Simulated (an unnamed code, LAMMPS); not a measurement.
# Molecular dynamics of glassy 75Sc2O3-25SiO2 (mol %) (72 atoms)

How do the atoms of glassy 75Sc2O3-25SiO2 (mol %) (72 atoms) move, and what local order do they keep?

Method: Kohn-Sham DFT, PBE, PAW (set soft_2), plane waves, in the unnamed code.

**1. Starting point**

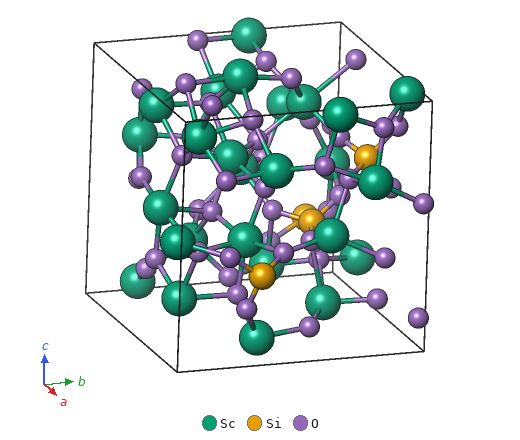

The starting structure, seen slightly off an axis (scandium teal, silicon orange, oxygen purple). Bonds to atoms that aren't drawn are left out. Some periodic images of atoms are drawn too.

The cell holds 72 atoms: 24 Sc, 4 Si and 44 O. Its edges and angles: a = 9.736 Å, b = 9.736 Å, c = 9.736 Å, α = 90.0°, β = 90.0°, γ = 90.0°. 72 atoms (24 Sc, 4 Si, 44 O) placed at random at 3.36 g/cm³, melted at 4000 K for 10 ps at fixed volume with the Morse and Coulomb pair potential with partial charges (Pedone, Malavasi, Menziani, Cormack and Segre, J. Phys. Chem. B 110, 11780 (2006)). Quenched from 4000 K to 300 K at 5 K/ps and fixed volume, held 10 ps at zero pressure.

Limits known from the start: The quench rate of 5 K/ps is orders of magnitude faster than experiment, which tends to freeze in extra defects. The network of bonds at the start is that of the classical potential that made the cell. The Brillouin zone is sampled at Γ only, in a cell whose shortest periodic width is 10 Å.

**2. How the cell was made**

A classical potential supplies the starting structure, since it reaches far longer times than DFT.

This step: classical MD, Morse and Coulomb pair potential with partial charges (Pedone, Malavasi, Menziani, Cormack and Segre, J. Phys. Chem. B 110, 11780 (2006)) (LAMMPS 22 Jul 2025 - Update 4).

Contents of in.lmp:

```
# melt-quench of Sc24Si4O44
units metal
atom_style charge
boundary p p p
region box block 0 9.7842 0 9.7842 0 9.7842
create_box 3 box
mass 1 44.9559   # Sc
mass 2 28.0850   # Si
mass 3 15.9990   # O
create_atoms 1 random 24 255545 NULL overlap 1.5 maxtry 2000
create_atoms 2 random 4 255552 NULL overlap 1.5 maxtry 2000
create_atoms 3 random 44 255559 NULL overlap 1.5 maxtry 2000
pair_style hybrid/overlay pedone 5.5 coul/long 8.0
pair_coeff * * coul/long
pair_coeff 1 3 pedone 0.000333 3.144445 3.200000 2.6   # Sc-O
pair_coeff 2 3 pedone 0.340554 2.006700 2.100000 1   # Si-O
pair_coeff 3 3 pedone 0.042395 1.379316 3.618701 22   # O-O
set type 1 charge 1.8
set type 2 charge 2.4
set type 3 charge -1.2
kspace_style pppm 1.0e-4
neigh_modify delay 0 every 1 check yes
thermo_style custom step time temp pe press density
thermo_modify norm yes
timestep 0.002
thermo 100
min_style cg
minimize 1e-4 1e-4 200 2000
reset_timestep 0
velocity all create 4000 255546 mom yes dist gaussian
fix lim all nve/limit 0.05
fix lan all langevin 4000 4000 0.2 255547 zero yes
thermo 500
run 1000 post no
# [... 7 lines left out ...]
fix md all nvt temp 4000 300 0.2
run 370000 post no
unfix md
thermo 1666
fix md all npt temp 300 300 0.2 iso 0 0 2
run 5000 post no
unfix md
write_dump all custom glass.dump id type xs ys zs modify sort id
```

Started as:

```sh
$ lmp -in in.lmp -log none -nocite
```

Numbers of over 12 decimals in the logs are rounded to 6 here.

What it wrote:

```text
LAMMPS (22 Jul 2025 - Update 4)
Created orthogonal box = (0 0 0) to (9.7842 9.7842 9.7842)
Created 24 atoms
Created 4 atoms
Created 44 atoms
PPPM initialization ...
  G vector (1/distance) = 0.37545717
  grid = 10 10 10
  estimated relative force accuracy = 7.6088759e-05
   Step          Time           Temp          PotEng         Press         Density
         0   0              0             -2.6190123      792084.1       3.3599805
        67   0.134          0             -12.281107      18642.538      3.3599805
Minimization stats:
  Stopping criterion = energy tolerance
  Energy initial, next-to-last, final =
     -2.61901233132991  -12.2799269366517   -12.281106531474
  Force two-norm initial, final = 225.8001 1.9508398
  Iterations, force evaluations = 67 82
   Step          Time           Temp          PotEng         Press         Density
[... 7 lines left out ...]
      2499   4.998          4124.3123     -11.732963      95636.701      3.3599805
      3332   6.664          3956.6338     -11.692974      121483.8       3.3599805
      4165   8.33           4480.8617     -11.755938      116880.79      3.3599805
      4998   9.996          4316.6765     -11.668902      156162.87      3.3599805
      5831   11.662         4235.0643     -11.72035       89145.643      3.3599805
[... 1 line left out ...]
   Step          Time           Temp          PotEng         Press         Density
[... 12 lines left out ...]
   Step          Time           Temp          PotEng         Press         Density
[... 1 line left out ...]
    376516   753.032        305.06868     -12.358099     -542.55875      3.4342087
    378182   756.364        306.26867     -12.362585     -13.425749      3.4262026
    379848   759.696        326.06307     -12.355748      2896.5474      3.4319016
    381000   762            287.50806     -12.359418     -6118.5085      3.4103492
```

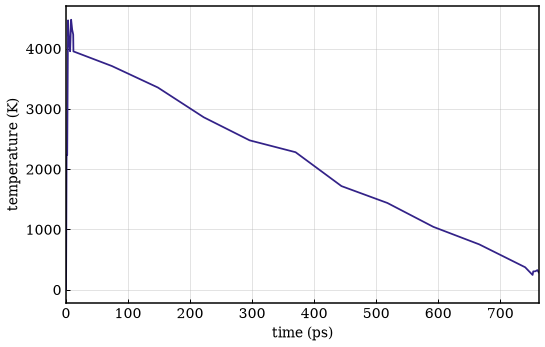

Temperature against time.

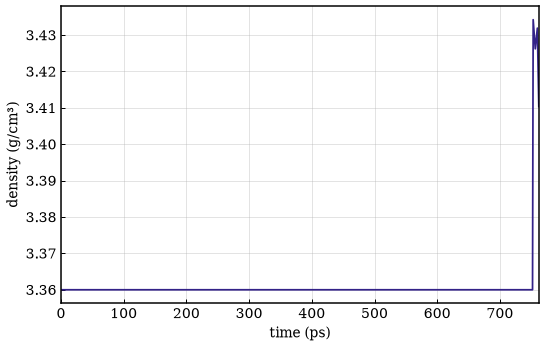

Density against time.

**3. Dynamics started at 900 K**

Without a thermostat the total energy must stay constant, which tests forces and time step. The time step is 1.0 fs.

Contents of input.yaml:

```yaml
crystal:
  lattice:
    - [9.73579, 0.0, 0.0]
    - [0.0, 9.73579, 0.0]
    - [0.0, 0.0, 9.73579]
  atoms:
    - { symbol: Sc, position: [0.27496, 0.62585, 0.14846] }
    - { symbol: Sc, position: [0.83903, 0.95867, 0.98219] }
    - { symbol: Sc, position: [0.83659, 0.67037, 0.439] }
    - { symbol: Sc, position: [0.04166, 0.19325, 0.04556] }
    - { symbol: Sc, position: [0.66018, 0.38847, 0.38886] }
    - { symbol: Sc, position: [0.32683, 0.97424, 0.16499] }
    - { symbol: Sc, position: [0.99993, 0.62819, 0.97739] }
    - { symbol: Sc, position: [0.6355, 0.13733, 0.1685] }
    - { symbol: Sc, position: [0.19015, 0.54004, 0.51898] }
    - { symbol: Sc, position: [0.6215, 0.72786, 0.09917] }
    - { symbol: Sc, position: [0.35345, 0.12676, 0.85265] }
    - { symbol: Sc, position: [0.50935, 0.40377, 0.99354] }
    - { symbol: Sc, position: [0.46539, 0.39218, 0.65773] }
    - { symbol: Sc, position: [0.84731, 0.04294, 0.46785] }
    - { symbol: Sc, position: [0.8254, 0.44217, 0.71323] }
    - { symbol: Sc, position: [0.31571, 0.29649, 0.28681] }
    - { symbol: Sc, position: [0.17149, 0.44572, 0.82287] }
    - { symbol: Sc, position: [0.21327, 0.90244, 0.51419] }
    - { symbol: Sc, position: [0.82129, 0.38701, 0.0498] }
    - { symbol: Sc, position: [0.06657, 0.17303, 0.63991] }
    - { symbol: Sc, position: [0.6843, 0.17857, 0.82634] }
    - { symbol: Sc, position: [0.36297, 0.72149, 0.81876] }
    - { symbol: Sc, position: [0.00045, 0.78042, 0.69451] }
    - { symbol: Sc, position: [0.49566, 0.10332, 0.4898] }
    - { symbol: Si, position: [0.98684, 0.33788, 0.35242] }
    - { symbol: Si, position: [0.67298, 0.86921, 0.68108] }
    - { symbol: Si, position: [0.46255, 0.73255, 0.36955] }
    - { symbol: Si, position: [0.02596, 0.87327, 0.23898] }
    - { symbol: O, position: [0.87475, 0.46364, 0.39932] }
    - { symbol: O, position: [0.35493, 0.34348, 0.8447] }
    - { symbol: O, position: [0.46079, 0.32508, 0.44519] }
    - { symbol: O, position: [0.93193, 0.29972, 0.20633] }
    - { symbol: O, position: [0.6529, 0.36682, 0.17184] }
    - { symbol: O, position: [0.8067, 0.60478, 0.07014] }
    - { symbol: O, position: [0.16595, 0.91048, 0.30475] }
    - { symbol: O, position: [0.1188, 0.37214, 0.63286] }
    - { symbol: O, position: [0.27234, 0.10566, 0.54244] }
    - { symbol: O, position: [0.96661, 0.81906, 0.89907] }
    - { symbol: O, position: [0.33783, 0.93692, 0.9622] }
    - { symbol: O, position: [0.69664, 0.38895, 0.88014] }
    - { symbol: O, position: [0.82223, 0.17377, 0.99524] }
    - { symbol: O, position: [0.4256, 0.85652, 0.45406] }
    - { symbol: O, position: [0.71317, 0.17947, 0.37578] }
    - { symbol: O, position: [0.61764, 0.67169, 0.34933] }
    - { symbol: O, position: [0.04404, 0.68438, 0.49823] }
    - { symbol: O, position: [0.7905, 0.75296, 0.64311] }
    - { symbol: O, position: [0.01979, 0.41366, 0.9816] }
    - { symbol: O, position: [0.98274, 0.97895, 0.12984] }
    - { symbol: O, position: [0.20872, 0.80832, 0.69542] }
    - { symbol: O, position: [0.67929, 0.92562, 0.11474] }
    - { symbol: O, position: [0.21792, 0.61851, 0.94376] }
    - { symbol: O, position: [0.72062, 0.96996, 0.81417] }
    - { symbol: O, position: [0.52123, 0.17361, 0.70103] }
    - { symbol: O, position: [0.53539, 0.8062, 0.72567] }
    - { symbol: O, position: [0.52858, 0.17653, 0.98937] }
    - { symbol: O, position: [0.84691, 0.23259, 0.69671] }
    - { symbol: O, position: [0.34365, 0.61654, 0.38889] }
    - { symbol: O, position: [0.35882, 0.44251, 0.14362] }
    - { symbol: O, position: [0.9784, 0.5799, 0.76912] }
    - { symbol: O, position: [0.89737, 0.8677, 0.35233] }
    - { symbol: O, position: [0.33282, 0.55084, 0.67202] }
    - { symbol: O, position: [0.67216, 0.96942, 0.55274] }
    - { symbol: O, position: [0.21948, 0.15777, 0.15481] }
    - { symbol: O, position: [0.65634, 0.46208, 0.59047] }
    - { symbol: O, position: [0.12659, 0.15255, 0.84377] }
    - { symbol: O, position: [0.13728, 0.39558, 0.34391] }
    - { symbol: O, position: [0.99685, 0.20101, 0.44134] }
    - { symbol: O, position: [0.0034, 0.97709, 0.59336] }
    - { symbol: O, position: [0.42378, 0.78049, 0.20541] }
    - { symbol: O, position: [0.0648, 0.71641, 0.16783] }
    - { symbol: O, position: [0.50324, 0.6144, 0.96637] }
    - { symbol: O, position: [0.46295, 0.10095, 0.27611] }
kpoints:
  mp_grid: { grid: [1, 1, 1] }
hamiltonian:
  xc: pbe
scf:
  occupations: { method: fermi_dirac, width: 0.078 }
output:
  forces: true
md:
  timestep: 1.0
  n_steps: 200
  ensemble: nve
  temperature: 900
  initial_velocities: maxwell_boltzmann
  seed: 1504
```

Started as:

```sh
$ dft run input.yaml --threads 4 --pin off --max-ram 8192MiB --backend cpu --events-out ev --progress --plain --runs-dir out
```

What it wrote:

```text
Warning: md: disabling space-group detection — thermal motion breaks the input geometry's symmetry, so no spatial operation reduces the k-mesh or symmetrises the density; time reversal is kept, so that k and −k are solved as one point where they differ and the mesh holds both, and exact exchange and, on two spinor components, a DFT+U term hold to it where the run has them: [...]
Engine: dft, aarch64-unknown-linux-gnu
Pseudopotentials: kind: paw
Pseudopotential: Sc, paw, valence charge 11, recommended cutoff 420 eV (normal), Sc.paw
Pseudopotential: Si, paw, valence charge 4, recommended cutoff 420 eV (normal), Si.paw
Pseudopotential: O, paw, valence charge 6, recommended cutoff 420 eV (normal), O.paw
[... 5 lines on functional and potentials left out ...]
Crystal: 72 atoms, lattice volume = 922.813 Å³
Basis set: ecut = 420 eV, 17941 PW (Γ), exchange–correlation on 144×144×144 points (8 copies of the dense FFT grid, shifted against one another)
Bands: 344, of which v1, the nominal top of the filled ones, is band 272 counted from 1 (271 counted from 0)
Symmetry: 1 space group operations
k-points: 1
[... 7 lines on functional and potentials left out ...]
Initial density: superposition of atomic densities (neutral atoms: chi_scale 0, normalization atom), corrected by the library's trained network
Initial wavefunctions: pseudopotential atomic-orbital guess
Functional: x = pbe(κ = 0.804, μ = 0.219515), c = pbe(β = 0.066725)
SCF iter   1: F=—  HF=-78893.015489 eV  |F-HF|=—  |Δ(HF+E_count)|=         —  Δρ=3.09e-3  dr2=1.14e-1  ethr=1.77e-3  ⟨swp⟩=5.0  Hψ=1310  notcnv=0
preconditioner: auto → Resta (q_TF=auto, 2.498 Å⁻¹)  ε∞=3.7  [insulator: Δε(μ)=3.217 eV  Ē_g=16.522 eV  σ=0.078 eV  W_gap=1.00  n_scr=250 (ndim 8)  ℏωp=27.2 eV  f_vac=0.058  D(μ)=0.00/eV (n_scr^D=0)  ε∞_Penn≈3.7]
SCF iter   2: F=—  HF=-78893.001423 eV  |F-HF|=—  |Δ(HF+E_count)|=   1.41e-2  Δρ=1.60e-3  dr2=1.92e-2  ethr=2.10e-5  ⟨swp⟩=2.0  Hψ=560  notcnv=0
SCF iter   3: F=—  HF=-78893.002746 eV  |F-HF|=—  |Δ(HF+E_count)|=   1.32e-3  Δρ=7.25e-4  dr2=5.91e-3  ethr=3.53e-6  ⟨swp⟩=2.0  Hψ=460  notcnv=0
SCF iter   4: F=—  HF=-78893.003344 eV  |F-HF|=—  |Δ(HF+E_count)|=   5.98e-4  Δρ=2.61e-4  dr2=6.87e-4  ethr=1.09e-6  ⟨swp⟩=2.0  Hψ=445  notcnv=0
SCF iter   5: F=—  HF=-78893.003454 eV  |F-HF|=—  |Δ(HF+E_count)|=   1.10e-4  Δρ=1.37e-4  dr2=1.67e-4  ethr=1.26e-7  ⟨swp⟩=2.0  Hψ=460  notcnv=0
SCF iter   6: F=—  HF=-78893.003452 eV  |F-HF|=—  |Δ(HF+E_count)|=   1.81e-6  Δρ=5.23e-5  dr2=2.48e-5  ethr=3.07e-8  ⟨swp⟩=2.0  Hψ=471  notcnv=0
SCF iter   7: F=—  HF=-78893.005472 eV  |F-HF|=—  |Δ(HF+E_count)|=   2.02e-3  Δρ=2.65e-5  dr2=6.42e-6  ethr=4.55e-9  ⟨swp⟩=2.0  Hψ=611  notcnv=0  defer=2
SCF iter   8: F=—  HF=-78893.005474 eV  |F-HF|=—  |Δ(HF+E_count)|=   1.71e-6  Δρ=1.15e-5  dr2=1.16e-6  ethr=1.18e-9  ⟨swp⟩=2.0  Hψ=467  notcnv=0  defer=2
SCF iter   9: F=—  HF=-78893.005475 eV  |F-HF|=—  |Δ(HF+E_count)|=   7.73e-7  Δρ=4.30e-6  dr2=1.83e-7  ethr=2.14e-10  ⟨swp⟩=2.0  Hψ=460  notcnv=0  defer=2
SCF iter  10: F=-78893.005475 eV  HF=-78893.005475 eV  |F-HF|=4.18e-9  |Δ(HF+E_count)|=   1.60e-7  Δρ=2.36e-6  dr2=4.85e-8  ethr=1.32e-11  ⟨swp⟩=4.0  Hψ=1000  notcnv=0
SCF 1 converged in 10 iterations: F = -78893.005475 eV  dr2 = 4.85e-8
  greatest PAW one-centre occupation: 0.998 electrons in one spin orbital (limit 2), on the Sc atom at site 18 (counted from 0), in its partial waves of l = 0
md step     0: t =     0.00 fs  T =   900.0 K  F+E_penalty+E_count = -78893.00547482 eV  E_kin = 8.259714 eV  conserved = -78884.74576088 eV  (10 SCF iters)
[... from here on, the SCF cycles and remarks between the steps are left out ...]
md step     1: t =     1.00 fs  T =   892.5 K  F+E_penalty+E_count = -78892.93621507 eV  E_kin = 8.190571 eV  conserved = -78884.74564418 eV  (9 SCF iters)
md step     2: t =     2.00 fs  T =   884.5 K  F+E_penalty+E_count = -78892.86294733 eV  E_kin = 8.117177 eV  conserved = -78884.74577046 eV  (9 SCF iters)
md step     3: t =     3.00 fs  T =   875.8 K  F+E_penalty+E_count = -78892.78390989 eV  E_kin = 8.037886 eV  conserved = -78884.74602370 eV  (9 SCF iters)
md step     4: t =     4.00 fs  T =   866.1 K  F+E_penalty+E_count = -78892.69497912 eV  E_kin = 7.948670 eV  conserved = -78884.74630872 eV  (9 SCF iters)
md step     5: t =     5.00 fs  T =   854.8 K  F+E_penalty+E_count = -78892.59111884 eV  E_kin = 7.844534 eV  conserved = -78884.74658478 eV  (4 SCF iters)
md step     6: t =     6.00 fs  T =   841.2 K  F+E_penalty+E_count = -78892.46712161 eV  E_kin = 7.720278 eV  conserved = -78884.74684350 eV  (4 SCF iters)
md step     7: t =     7.00 fs  T =   824.9 K  F+E_penalty+E_count = -78892.31789896 eV  E_kin = 7.570834 eV  conserved = -78884.74706459 eV  (4 SCF iters)
md step     8: t =     8.00 fs  T =   805.4 K  F+E_penalty+E_count = -78892.13890500 eV  E_kin = 7.391708 eV  conserved = -78884.74719697 eV  (4 SCF iters)
md step     9: t =     9.00 fs  T =   782.3 K  F+E_penalty+E_count = -78891.92701230 eV  E_kin = 7.179842 eV  conserved = -78884.74717077 eV  (3 SCF iters)
md step    10: t =    10.00 fs  T =   755.6 K  F+E_penalty+E_count = -78891.68164546 eV  E_kin = 6.934721 eV  conserved = -78884.74692479 eV  (9 SCF iters)
md step    11: t =    11.00 fs  T =   725.6 K  F+E_penalty+E_count = -78891.40569656 eV  E_kin = 6.659257 eV  conserved = -78884.74643989 eV  (4 SCF iters)
md step    12: t =    12.00 fs  T =   693.0 K  F+E_penalty+E_count = -78891.10585285 eV  E_kin = 6.360111 eV  conserved = -78884.74574198 eV  (4 SCF iters)
md step    13: t =    13.00 fs  T =   658.9 K  F+E_penalty+E_count = -78890.79226530 eV  E_kin = 6.047380 eV  conserved = -78884.74488491 eV  (4 SCF iters)
md step    14: t =    14.00 fs  T =   624.8 K  F+E_penalty+E_count = -78890.47773817 eV  E_kin = 5.733801 eV  conserved = -78884.74393731 eV  (4 SCF iters)
md step    15: t =    15.00 fs  T =   592.1 K  F+E_penalty+E_count = -78890.17668083 eV  E_kin = 5.433717 eV  conserved = -78884.74296419 eV  (4 SCF iters)
md step    16: t =    16.00 fs  T =   562.5 K  F+E_penalty+E_count = -78889.90398391 eV  E_kin = 5.161950 eV  conserved = -78884.74203378 eV  (3 SCF iters)
md step    17: t =    17.00 fs  T =   537.5 K  F+E_penalty+E_count = -78889.67388515 eV  E_kin = 4.932665 eV  conserved = -78884.74121991 eV  (3 SCF iters)
md step    18: t =    18.00 fs  T =   518.5 K  F+E_penalty+E_count = -78889.49883424 eV  E_kin = 4.758243 eV  conserved = -78884.74059166 eV  (4 SCF iters)
md step    19: t =    19.00 fs  T =   506.5 K  F+E_penalty+E_count = -78889.38838768 eV  E_kin = 4.648176 eV  conserved = -78884.74021118 eV  (4 SCF iters)
md step    20: t =    20.00 fs  T =   502.1 K  F+E_penalty+E_count = -78889.34821561 eV  E_kin = 4.608090 eV  conserved = -78884.74012606 eV  (9 SCF iters)
md step    21: t =    21.00 fs  T =   505.5 K  F+E_penalty+E_count = -78889.37935069 eV  E_kin = 4.638988 eV  conserved = -78884.74036244 eV  (4 SCF iters)
md step    22: t =    22.00 fs  T =   516.1 K  F+E_penalty+E_count = -78889.47781277 eV  E_kin = 4.736896 eV  conserved = -78884.74091701 eV  (3 SCF iters)
md step    23: t =    23.00 fs  T =   533.2 K  F+E_penalty+E_count = -78889.63472035 eV  E_kin = 4.892972 eV  conserved = -78884.74174856 eV  (4 SCF iters)
[...]
md step   193: t =   193.00 fs  T =   746.3 K  F+E_penalty+E_count = -78891.59390335 eV  E_kin = 6.848769 eV  conserved = -78884.74513414 eV  (4 SCF iters)
md step   194: t =   194.00 fs  T =   743.0 K  F+E_penalty+E_count = -78891.56361474 eV  E_kin = 6.818878 eV  conserved = -78884.74473648 eV  (4 SCF iters)
md step   195: t =   195.00 fs  T =   739.7 K  F+E_penalty+E_count = -78891.53340857 eV  E_kin = 6.788871 eV  conserved = -78884.74453786 eV  (4 SCF iters)
md step   196: t =   196.00 fs  T =   736.8 K  F+E_penalty+E_count = -78891.50605109 eV  E_kin = 6.761594 eV  conserved = -78884.74445690 eV  (3 SCF iters)
md step   197: t =   197.00 fs  T =   734.2 K  F+E_penalty+E_count = -78891.48239894 eV  E_kin = 6.738001 eV  conserved = -78884.74439821 eV  (4 SCF iters)
md step   198: t =   198.00 fs  T =   732.1 K  F+E_penalty+E_count = -78891.46280262 eV  E_kin = 6.718499 eV  conserved = -78884.74430316 eV  (3 SCF iters)
md step   199: t =   199.00 fs  T =   730.5 K  F+E_penalty+E_count = -78891.44800385 eV  E_kin = 6.703835 eV  conserved = -78884.74416890 eV  (4 SCF iters)
md step   200: t =   200.00 fs  T =   729.5 K  F+E_penalty+E_count = -78891.43926305 eV  E_kin = 6.695233 eV  conserved = -78884.74403034 eV  (9 SCF iters)
SCF converged after 9 iterations
Free energy (F): -78891.439263 eV
Harris-Foulkes:  -78891.439263 eV  (|F-HF|=8.79e-9)
Internal energy: -78891.439263 eV  (E = F + TS)
E sigma→0 (E₀):  -78891.439263 eV
Entropy (-TS):   -0.000000 eV (-0.000 meV/atom)
Fermi energy:    8.809442 eV
--- Per-component energies (eV) ---
  E_band       = -4328.025990
  E_kinetic    = 14211.121931
  E_local      = -38179.210974  (includes V_loc(G=0)·N_el)
  E_nonlocal   = 4088.782049
  E_hartree    = 13682.932720
  E_xc         = -6024.568777
  E_vxc        = -7499.367511  (∫ρ·V_xc dr)
  E_paw        = -31906.541345  (= ΣΔE_a)
  E_vpaw       = -4315.325589  (= ΣTr[D̂ρ^β])
  E_aug_tail   = 0.108471  (compensation charges beyond the density's cutoff)
  E_ewald      = -34764.063336
  E_smearing   = -0.000000  (= −TS)
  E_closure    = 0.000000  (closes the sum)
  Σ components = -78891.439263   (vs F -78891.439263, Δ=0.00e0)
--- Forces (eV/Å), atoms counted from 1 ---
  atom   1  Sc    -0.76452426    -0.36757748    -1.71911568
  atom   2  Sc     0.46961068    -0.87102454     0.52366973
  atom   3  Sc    -0.41514775     0.37193429     0.57424198
  atom   4  Sc     0.76419133    -0.59270475     0.46992309
  atom   5  Sc    -0.18936915     0.52863456     0.26442715
  atom   6  Sc     0.48346988     0.83507947    -0.37089601
  atom   7  Sc     0.06849343     0.99343446    -1.01815236
  atom   8  Sc    -0.62494097    -0.39867207    -1.06996957
  atom   9  Sc     0.43243654     0.27081278     0.86874578
  atom  10  Sc    -0.27902347    -0.29098082    -0.04860017
  atom  11  Sc    -0.67054364    -0.10901056     0.37906401
  atom  12  Sc     0.07216309    -0.70555221     0.45874782
  atom  13  Sc     1.12865406     0.43052206     0.63186095
  atom  14  Sc    -0.02239306     0.09080006     0.84612833
[...]
atom  71  O      1.12822059     0.83038132     0.37057793
  atom  72  O      0.02710484     0.30405553    -0.93632713
  max |Σ_I F_I| component: 4.48e-5 eV/Å
--- MD trajectory: 200 steps, t = 0.0 → 200.0 fs ---
  final state: T = 729.5 K   F+E_penalty+E_count = -78891.43926305 eV   E_kin = 6.695233 eV
  conserved energy: peak-to-peak 7.424e-3 eV (1.031e-4 eV/atom) over 200.0 fs
```

Run time: 16 min. Hardware: 4 threads of Arm Neoverse V2, shared host; peak memory 1.3 GiB.

The program notes that it switched symmetry off.

[end of part 1 of 3]

[Logs are printed without paths, hosts, clocks, repeated set-up lines and the standing remarks that a program may print on its own settings, such as how far it seeks lower states.]

[Hosts, paths, dates, database ids (printed as entryN), source tags and the programs' standing remarks are cut or masked in the printed files.]
